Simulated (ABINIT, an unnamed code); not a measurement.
# A GW chain in ABINIT: Li2HN (Imm2), part 2 of 3

Wanted: ground state, empty states, screening and self-energy for Li2HN (Imm2).

ABINIT 10.8.3; LDA and many-body steps on it, plane waves. Known limits of the many-body steps: not at the basis limit; coarse k mesh.

So far. Step 2 (Ground state): The gap is indirect, with the least direct gap 0.19 eV higher.

**3. Bands along the symmetry lines**

Level of this step: DFT, LDA, plane waves, norm-conserving pseudopotentials (ABINIT).

The cheap functional maps the bands first; the places of the edges decide which points the dearer methods must see.

run.abi reads:

```
acell 3*1.0 Angstrom
rprim 
  -1.773195000000 2.707375000000 1.727571000000
  1.773195000000 -2.707375000000 1.727571000000
  1.773195000000 2.707375000000 -1.727571000000
ntypat 3
znucl 3 1 7
natom 4
typat 1 1 2 3
xred 
  0.805913000000 0.522038000000 0.283875000000
  0.238163000000 0.522038000000 0.716125000000
  0.237489000000 0.237489000000 0.000000000000
  0.938435000000 0.938435000000 0.000000000000
pp_dirpath "pseudos"
pseudos "Li.upf, H.upf, N.upf"
ecut 36
iscf -2
irdden 1
kptopt 0
nkpt 92
kpt 
  0.00000000 0.00000000 0.00000000
  0.06250000 -0.06250000 0.06250000
  0.12500000 -0.12500000 0.12500000
  0.18750000 -0.18750000 0.18750000
  0.25000000 -0.25000000 0.25000000
  0.31250000 -0.31250000 0.31250000
  0.37500000 -0.37500000 0.37500000
  0.43750000 -0.43750000 0.43750000
  0.50000000 -0.50000000 0.50000000
  0.48215498 -0.48215498 0.51784502
  0.46430996 -0.46430996 0.53569004
  0.44646494 -0.44646494 0.55353506
  0.42861992 -0.42861992 0.57138008
  0.41077490 -0.41077490 0.58922510
  0.39292988 -0.39292988 0.60707012
  0.37508486 -0.37508486 0.62491514
  0.35723984 -0.35723984 0.64276016
  -0.35723984 0.35723984 0.35723984
  -0.31258486 0.31258486 0.31258486
  -0.26792988 0.26792988 0.26792988
  -0.22327490 0.22327490 0.22327490
  -0.17861992 0.17861992 0.17861992
  -0.13396494 0.13396494 0.13396494
  -0.08930996 0.08930996 0.08930996
  -0.04465498 0.04465498 0.04465498
  0.00000000 0.00000000 0.00000000
  0.04397404 0.04397404 -0.04397404
  0.08794808 0.08794808 -0.08794808
  0.13192212 0.13192212 -0.13192212
  0.17589615 0.17589615 -0.17589615
  0.21987019 0.21987019 -0.21987019
  0.26384423 0.26384423 -0.26384423
  0.30781827 0.30781827 -0.30781827
  0.35179231 0.35179231 -0.35179231
  0.64820769 -0.35179231 0.35179231
  0.62968173 -0.37031827 0.37031827
  0.61115577 -0.38884423 0.38884423
  0.59262981 -0.40737019 0.40737019
  0.57410385 -0.42589615 0.42589615
  0.55557788 -0.44442212 0.44442212
  0.53705192 -0.46294808 0.46294808
  0.51852596 -0.48147404 0.48147404
  0.50000000 -0.50000000 0.50000000
  0.00000000 0.00000000 0.00000000
  0.00000000 0.06250000 0.00000000
  0.00000000 0.12500000 0.00000000
  0.00000000 0.18750000 0.00000000
  0.00000000 0.25000000 0.00000000
  0.00000000 0.31250000 0.00000000
  0.00000000 0.37500000 0.00000000
  0.00000000 0.43750000 0.00000000
  0.00000000 0.50000000 0.00000000
  0.03125000 0.46875000 0.03125000
  0.06250000 0.43750000 0.06250000
  0.09375000 0.40625000 0.09375000
  0.12500000 0.37500000 0.12500000
  0.15625000 0.34375000 0.15625000
  0.18750000 0.31250000 0.18750000
  0.21875000 0.28125000 0.21875000
  0.25000000 0.25000000 0.25000000
  0.28125000 0.21875000 0.21875000
  0.31250000 0.18750000 0.18750000
  0.34375000 0.15625000 0.15625000
  0.37500000 0.12500000 0.12500000
  0.40625000 0.09375000 0.09375000
  0.43750000 0.06250000 0.06250000
  0.46875000 0.03125000 0.03125000
  0.50000000 0.00000000 0.00000000
  0.43750000 0.00000000 0.00000000
  0.37500000 0.00000000 0.00000000
  0.31250000 0.00000000 0.00000000
  0.25000000 0.00000000 0.00000000
  0.18750000 0.00000000 0.00000000
  0.12500000 0.00000000 0.00000000
  0.06250000 0.00000000 0.00000000
  0.00000000 0.00000000 0.00000000
  0.00000000 0.00000000 0.06250000
  0.00000000 0.00000000 0.12500000
  0.00000000 0.00000000 0.18750000
  0.00000000 0.00000000 0.25000000
  0.00000000 0.00000000 0.31250000
  0.00000000 0.00000000 0.37500000
  0.00000000 0.00000000 0.43750000
  0.00000000 0.00000000 0.50000000
  0.03125000 0.03125000 0.46875000
  0.06250000 0.06250000 0.43750000
  0.09375000 0.09375000 0.40625000
  0.12500000 0.12500000 0.37500000
  0.15625000 0.15625000 0.34375000
  0.18750000 0.18750000 0.31250000
  0.21875000 0.21875000 0.28125000
  0.25000000 0.25000000 0.25000000
istwfk *1
nband 13
nbdbuf 2
tolwfr 1e-08
nstep 40
prtwf 0
prtvol 0
indata_prefix "in"
outdata_prefix "out"
tmpdata_prefix "tmp"
```

Launch:

```
$ OMP_NUM_THREADS=1 mpirun -n 4 abinit run.abi > log
```

Numbers of over 12 decimals in the logs are rounded to 6 here.

What it wrote:

```text
.Version 10.8.3 of ABINIT. v10.8.2 released Aug 2026.

 Symmetries : space group Im m 2 (# 44); Bravais oI (body-center ortho.)
[... echo of the input left out ...]
== DATASET  1 ==================================================================
-   mpi_nproc: 4, omp_nthreads: 1 (-1 if OMP is not activated)

--- !DatasetInfo
iteration_state: {dtset: 1, }
dimensions: {natom: 4, nkpt: 92, mband: 13, nsppol: 1, nspinor: 1, nspden: 1, mpw: 2338, }
cutoff_energies: {ecut:  36.0, pawecutdg:  -1.0, }
electrons: {nelect:   1.20000000E+01, charge:   0.00000000E+00, occopt:   1.00000000E+00, tsmear:   1.00000000E-02, }

 Real(R)+Recip(G) space primitive vectors, cartesian coordinates (Bohr,Bohr^-1):
 R(1)= -3.3508529  5.1161973  3.2646361  G(1)=  0.0000000  0.0977288  0.1531564
 R(2)=  3.3508529 -5.1161973  3.2646361  G(2)=  0.1492157  0.0000000  0.1531564
 R(3)=  3.3508529  5.1161973 -3.2646361  G(3)=  0.1492157  0.0977288  0.0000000
 Unit cell volume ucvol=  2.2387078E+02 bohr^3
 Angles (23,13,12)=  1.22191906E+02  8.48796361E+01  1.23813512E+02 degrees

 getcut: wavevector=  0.0000  0.0000  0.0000  ngfft=  40  40  40
         ecut(hartree)=     36.000   => boxcut(ratio)=   2.13666

--- Pseudopotential description ------------------------------------------------
- Li Generated using ONCVPSP code by D. R. Hamann
-  3.00000   3.00000  180309                  znucl, zion, pspdat
12 -1012 1 -1 1944                            pspcod,pspxc,lmax,lloc,mmax
     nproj     2     2
  pspatm : epsatm=    2.61415252
         --- l  ekb(1:nproj) -->
             0   -4.854561   -1.448487
             1   -2.179236   -0.444438
 pspatm: atomic psp has been read  and splines computed

- H Generated using ONCVPSP code by D. R. Hamann
-  1.00000   1.00000  180309                  znucl, zion, pspdat
12 -1012 1 -1 1180                            pspcod,pspxc,lmax,lloc,mmax
     nproj     2     1
  pspatm : epsatm=    0.35439867
         --- l  ekb(1:nproj) -->
             0   -1.665338   -0.519510
             1   -0.275071
 pspatm: atomic psp has been read  and splines computed

- N Generated using ONCVPSP code by D. R. Hamann
-  7.00000   5.00000  180309                  znucl, zion, pspdat
12 -1012 1 -1 1058                            pspcod,pspxc,lmax,lloc,mmax
     nproj     2     2
  pspatm : epsatm=    5.30777321
         --- l  ekb(1:nproj) -->
[...]
pspatm: atomic psp has been read  and splines computed

--------------------------------------------------------------------------------

================================================================================
 prteigrs : about to open file out_EIG
 Non-SCF case, kpt    1 (  0.00000  0.00000  0.00000), residuals and eigenvalues=
  5.85E-09  3.94E-09  3.79E-09  5.52E-09  5.89E-09  2.00E-09  1.53E-09  3.26E-09
  7.73E-09  9.20E-09  7.90E-09  3.39E-09  3.69E-06
[...]
6.2799E-01
[...]
Non-SCF case, kpt   91 (  0.21875  0.21875  0.28125), residuals and eigenvalues=
[...]
6.9028E-01
 Non-SCF case, kpt   92 (  0.25000  0.25000  0.25000), residuals and eigenvalues=
[...]
-1.5498E+00 -1.5481E+00 -4.4747E-01 -1.4151E-01 -2.5908E-02 -4.4883E-03
  2.1796E-01  2.8460E-01  4.1204E-01  4.1460E-01  4.8769E-01  5.6417E-01
  6.8571E-01

--- !ResultsGS
iteration_state: {dtset: 1, }
comment   : Summary of ground state results
lattice_vectors:
- [ -3.3508529,   5.1161973,   3.2646361, ]
- [  3.3508529,  -5.1161973,   3.2646361, ]
- [  3.3508529,   5.1161973,  -3.2646361, ]
lattice_lengths: [   6.93264,    6.93264,    6.93264, ]
lattice_angles: [122.192,  84.880, 123.814, ] # degrees, (23, 13, 12)
lattice_volume:   2.2387078E+02
convergence: {deltae:  0.000E+00, res2:  0.000E+00, residm:  9.977E-09, diffor:  0.000E+00, }
etotal    :  -2.52463181E+01
entropy   :   0.00000000E+00
fermie    :   4.23953738E-02
cartesian_stress_tensor: null
pressure_GPa: null
xred      :
- [  8.0591E-01,   5.2204E-01,   2.8388E-01, Li]
- [  2.3816E-01,   5.2204E-01,   7.1613E-01, Li]
- [  2.3749E-01,   2.3749E-01,   1.0518E-18,  H]
- [  9.3844E-01,   9.3844E-01,   3.7591E-17,  N]
cartesian_forces: null
force_length_stats: {min: null, max: null, mean: null, }

 Integrated electronic density in atomic spheres:
 ------------------------------------------------
 Atom  Sphere_radius  Integrated_density
[...]
================================================================================

 ----iterations are completed or convergence reached----

 Mean square residual over all n,k,spin=   40.000E-10; max=  99.770E-10
 reduced coordinates (array xred) for    4 atoms
[...]
0.237489000000      0.237489000000      0.000000000000
       0.938435000000      0.938435000000      0.000000000000

 cartesian coordinates (angstrom) at end:
    1     -0.000000     1.537112     1.803715
    2      1.773195     1.170263     0.076144
    3     -0.000000     0.000000     0.820558
    4      0.000000     0.000000     3.242426
 length scales=  1.889726125908  1.889726125908  1.889726125908 bohr
              =  1.000000000000  1.000000000000  1.000000000000 angstroms
 prteigrs : about to open file out_EIG
 Eigenvalues (hartree) for nkpt=  92  k points:
 kpt#   1, nband= 13, wtk=  1.00000, kpt=  0.0000  0.0000  0.0000 (reduced coord)
[...]
kpt#   2, nband= 13, wtk=  1.00000, kpt=  0.0625 -0.0625  0.0625 (reduced coord)
[...]
kpt#   3, nband= 13, wtk=  1.00000, kpt=  0.1250 -0.1250  0.1250 (reduced coord)
[...]
kpt#  91, nband= 13, wtk=  1.00000, kpt=  0.2188  0.2188  0.2813 (reduced coord)
  -1.54977   -1.54807   -0.44799   -0.13919   -0.02868   -0.00214    0.22003    0.28416
   0.40898    0.41319    0.48727    0.55926    0.69028
 kpt#  92, nband= 13, wtk=  1.00000, kpt=  0.2500  0.2500  0.2500 (reduced coord)
  -1.54977   -1.54807   -0.44747   -0.14151   -0.02591   -0.00449    0.21796    0.28460
   0.41204    0.41460    0.48769    0.56417    0.68571

== END DATASET(S) ==============================================================
================================================================================

 -outvars: echo values of variables after computation  --------
            nband          13
             nkpt          92
          spgroup          44
 [... the other variables as echoed above ...]

 Calculation completed.
```

Numbers from this step:

| Item | Value |
| --- | --- |
| gap | 2.659 eV |
| k of the valence top | 0.044, 0.044, -0.044 |
| k of the conduction bottom | 0.5, -0.5, 0.5 |
| least direct gap | 2.851 eV |

The gap is 2.659 eV, −0.001 eV from the run before at this level.

The electronic bands at the labelled points (eV, zero at the top of the highest filled band; v1 is the highest filled band, c1 the lowest empty one):

```csv
point,v4,v3,v2,v1,c1,c2,c3,c4
Γ,-13.90,-2.87,-0.03,0.00,2.85,7.02,8.21,8.53
X,-13.62,-3.59,-2.03,-1.31,2.66,8.39,10.14,10.86
F0,-13.62,-3.33,-2.14,-1.84,3.96,7.81,9.82,10.32
jump to Σ0,-13.62,-3.33,-2.14,-1.84,3.96,7.81,9.82,10.32
Γ,-13.90,-2.87,-0.03,0.00,2.85,7.02,8.21,8.53
Λ0,-13.44,-5.03,-1.70,-0.87,4.72,8.35,9.18,10.32
jump to G0,-13.44,-5.03,-1.70,-0.87,4.72,8.35,9.18,10.32
X,-13.62,-3.59,-2.03,-1.31,2.66,8.39,10.14,10.86
jump to Γ,-13.90,-2.87,-0.03,0.00,2.85,7.02,8.21,8.53
R,-13.34,-5.01,-1.43,-1.34,2.89,8.47,9.63,11.16
W,-13.33,-5.01,-1.86,-1.28,4.78,6.59,10.06,10.13
S,-13.39,-5.57,-0.93,-0.32,6.06,6.50,8.54,8.94
Γ,-13.90,-2.87,-0.03,0.00,2.85,7.02,8.21,8.53
T,-13.67,-3.00,-2.77,-0.70,4.89,7.46,7.60,8.81
W,-13.33,-5.01,-1.86,-1.28,4.78,6.59,10.06,10.13
```

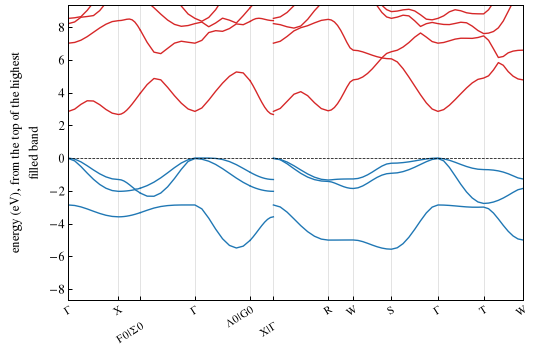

Electronic bands along the path; lines of filled and empty bands in two colours.

**4. Empty states on the mesh, 4×4×4 mesh, 39 bands**

The sums over transitions need many empty states on a uniform mesh; this step solves for them.

run.abi reads:

```
acell 3*1.0 Angstrom
rprim 
  -1.773195000000 2.707375000000 1.727571000000
  1.773195000000 -2.707375000000 1.727571000000
  1.773195000000 2.707375000000 -1.727571000000
ntypat 3
znucl 3 1 7
natom 4
typat 1 1 2 3
xred 
  0.805913000000 0.522038000000 0.283875000000
  0.238163000000 0.522038000000 0.716125000000
  0.237489000000 0.237489000000 0.000000000000
  0.938435000000 0.938435000000 0.000000000000
pp_dirpath "pseudos"
pseudos "Li.upf, H.upf, N.upf"
ecut 36
ngkpt 4 4 4
nshiftk 1
shiftk 0 0 0
kptopt 1
chksymbreak 0
iscf -2
irdden 1
istwfk *1
nband 39
nbdbuf 4
tolwfr 1e-09
nstep 60
prtvol 0
indata_prefix "in"
outdata_prefix "out"
tmpdata_prefix "tmp"
```

What it wrote:

```text
.Version 10.8.3 of ABINIT. v10.8.2 released Aug 2026.

 Symmetries : space group Im m 2 (# 44); Bravais oI (body-center ortho.)
[... echo of the input left out ...]
== DATASET  1 ==================================================================
-   mpi_nproc: 4, omp_nthreads: 1 (-1 if OMP is not activated)

--- !DatasetInfo
iteration_state: {dtset: 1, }
dimensions: {natom: 4, nkpt: 18, mband: 39, nsppol: 1, nspinor: 1, nspden: 1, mpw: 2332, }
cutoff_energies: {ecut:  36.0, pawecutdg:  -1.0, }
electrons: {nelect:   1.20000000E+01, charge:   0.00000000E+00, occopt:   1.00000000E+00, tsmear:   1.00000000E-02, }

 Real(R)+Recip(G) space primitive vectors, cartesian coordinates (Bohr,Bohr^-1):
 R(1)= -3.3508529  5.1161973  3.2646361  G(1)=  0.0000000  0.0977288  0.1531564
 R(2)=  3.3508529 -5.1161973  3.2646361  G(2)=  0.1492157  0.0000000  0.1531564
 R(3)=  3.3508529  5.1161973 -3.2646361  G(3)=  0.1492157  0.0977288  0.0000000
 Unit cell volume ucvol=  2.2387078E+02 bohr^3
 Angles (23,13,12)=  1.22191906E+02  8.48796361E+01  1.23813512E+02 degrees

 getcut: wavevector=  0.0000  0.0000  0.0000  ngfft=  40  40  40
         ecut(hartree)=     36.000   => boxcut(ratio)=   2.13666

--- Pseudopotential description ------------------------------------------------
- Li Generated using ONCVPSP code by D. R. Hamann
-  3.00000   3.00000  180309                  znucl, zion, pspdat
12 -1012 1 -1 1944                            pspcod,pspxc,lmax,lloc,mmax
     nproj     2     2
  pspatm : epsatm=    2.61415252
         --- l  ekb(1:nproj) -->
             0   -4.854561   -1.448487
             1   -2.179236   -0.444438
 pspatm: atomic psp has been read  and splines computed

- H Generated using ONCVPSP code by D. R. Hamann
-  1.00000   1.00000  180309                  znucl, zion, pspdat
12 -1012 1 -1 1180                            pspcod,pspxc,lmax,lloc,mmax
     nproj     2     1
  pspatm : epsatm=    0.35439867
         --- l  ekb(1:nproj) -->
             0   -1.665338   -0.519510
             1   -0.275071
 pspatm: atomic psp has been read  and splines computed

- N Generated using ONCVPSP code by D. R. Hamann
-  7.00000   5.00000  180309                  znucl, zion, pspdat
12 -1012 1 -1 1058                            pspcod,pspxc,lmax,lloc,mmax
     nproj     2     2
  pspatm : epsatm=    5.30777321
         --- l  ekb(1:nproj) -->
[...]
pspatm: atomic psp has been read  and splines computed

--------------------------------------------------------------------------------

================================================================================
 prteigrs : about to open file out_EIG
 Non-SCF case, kpt    1 (  0.00000  0.00000  0.00000), residuals and eigenvalues=
  8.73E-11  8.27E-10  1.26E-10  7.61E-11  2.09E-10  1.49E-10  5.38E-10  8.39E-10
  4.34E-11  6.49E-11  1.47E-10  6.55E-11  1.78E-10  3.41E-11  1.18E-10  1.60E-10
  6.52E-11  3.75E-10  2.36E-10  2.10E-10  6.16E-11  9.95E-10  3.55E-10  2.36E-10
[...]
6.98E-10  3.12E-10  2.05E-10  2.12E-08  6.81E-09  1.15E-05  4.26E-04
 -1.5523E+00 -1.5460E+00 -4.6840E-01 -6.2921E-02  4.1343E-02  4.2395E-02
  1.4718E-01  3.0032E-01  3.4423E-01  3.5601E-01  5.1723E-01  5.2309E-01
  5.7378E-01  6.0694E-01  6.5033E-01  7.8366E-01  7.9034E-01  8.7634E-01
  9.3090E-01  9.7692E-01  1.1813E+00  1.2797E+00  1.3641E+00  1.3755E+00
  1.4412E+00  1.4710E+00  1.4892E+00  1.5213E+00  1.5476E+00  1.5521E+00
  1.6466E+00  1.6780E+00  1.7156E+00  1.8063E+00  1.8115E+00  1.8649E+00
[...]
prteigrs : prtvol=0 or 1, do not print more k-points.

--- !ResultsGS
iteration_state: {dtset: 1, }
comment   : Summary of ground state results
lattice_vectors:
- [ -3.3508529,   5.1161973,   3.2646361, ]
- [  3.3508529,  -5.1161973,   3.2646361, ]
- [  3.3508529,   5.1161973,  -3.2646361, ]
lattice_lengths: [   6.93264,    6.93264,    6.93264, ]
lattice_angles: [122.192,  84.880, 123.814, ] # degrees, (23, 13, 12)
lattice_volume:   2.2387078E+02
convergence: {deltae:  0.000E+00, res2:  0.000E+00, residm:  9.988E-10, diffor:  0.000E+00, }
etotal    :  -2.52463181E+01
entropy   :   0.00000000E+00
fermie    :   4.23953738E-02
cartesian_stress_tensor: null
pressure_GPa: null
xred      :
- [  8.0591E-01,   5.2204E-01,   2.8388E-01, Li]
- [  2.3816E-01,   5.2204E-01,   7.1613E-01, Li]
- [  2.3749E-01,   2.3749E-01,   1.0518E-18,  H]
- [  9.3844E-01,   9.3844E-01,   3.7591E-17,  N]
cartesian_forces: null
force_length_stats: {min: null, max: null, mean: null, }

 Integrated electronic density in atomic spheres:
 ------------------------------------------------
 Atom  Sphere_radius  Integrated_density
[...]
================================================================================

 ----iterations are completed or convergence reached----

 Mean square residual over all n,k,spin=   34.400E-11; max=  99.877E-11
 reduced coordinates (array xred) for    4 atoms
[...]
0.237489000000      0.237489000000      0.000000000000
       0.938435000000      0.938435000000      0.000000000000

 cartesian coordinates (angstrom) at end:
    1     -0.000000     1.537112     1.803715
    2      1.773195     1.170263     0.076144
    3     -0.000000     0.000000     0.820558
    4      0.000000     0.000000     3.242426
 length scales=  1.889726125908  1.889726125908  1.889726125908 bohr
              =  1.000000000000  1.000000000000  1.000000000000 angstroms
 prteigrs : about to open file out_EIG
 Eigenvalues (hartree) for nkpt=  18  k points:
 kpt#   1, nband= 39, wtk=  0.01563, kpt=  0.0000  0.0000  0.0000 (reduced coord)
[...]
0.79034    0.87634    0.93090    0.97692    1.18133    1.27968    1.36412    1.37555
   1.44115    1.47102    1.48917    1.52128    1.54764    1.55210    1.64665    1.67805
   1.71557    1.80631    1.81145    1.86488    1.86724    1.92575    1.95819
 prteigrs : prtvol=0 or 1, do not print more k-points.

== END DATASET(S) ==============================================================
================================================================================

 -outvars: echo values of variables after computation  --------
            nband          39
             nkpt          18
          spgroup          44
 [... the other variables as echoed above ...]

 Calculation completed.
```

This step gave:

```yaml
gap: 2.660 eV
k_of_the_valence_top: 0, 0, 0
k_of_the_conduction_bottom: 0.5, 0.5, 0.5
least_direct_gap: 2.851 eV
k_points_computed: 18
lowest_point_of_the_top_converged_band_above_the_valence_top: 44.44 eV
```

On this mesh the gap is 2.660 eV.

(Part 2 of 3 ends here.)

[Paths, hosts, dates, memory and timing lines, banners, echoed tables and standing remarks are left out of the program output.]

[Logs are printed without paths, hosts, clocks, repeated set-up lines and the standing remarks that a program may print on its own settings, such as how far it seeks lower states.]

[Runs of the session that timed out or met a known fault of the program may be left out.]

[Hosts, paths, dates, database ids (printed as entryN), source tags and the programs' standing remarks are cut or masked in the printed files.]

[G0W0 gaps are taken among the corrected bands and points alone; a level outside them can change the order at an edge.]

[Where the unnamed code stands beside ABINIT at settings called matched, ABINIT's density can come from a denser mesh and the files from another edition; pairs whose starting gaps differed by over 0.03 eV were left out, so agreement reads better than it is.]
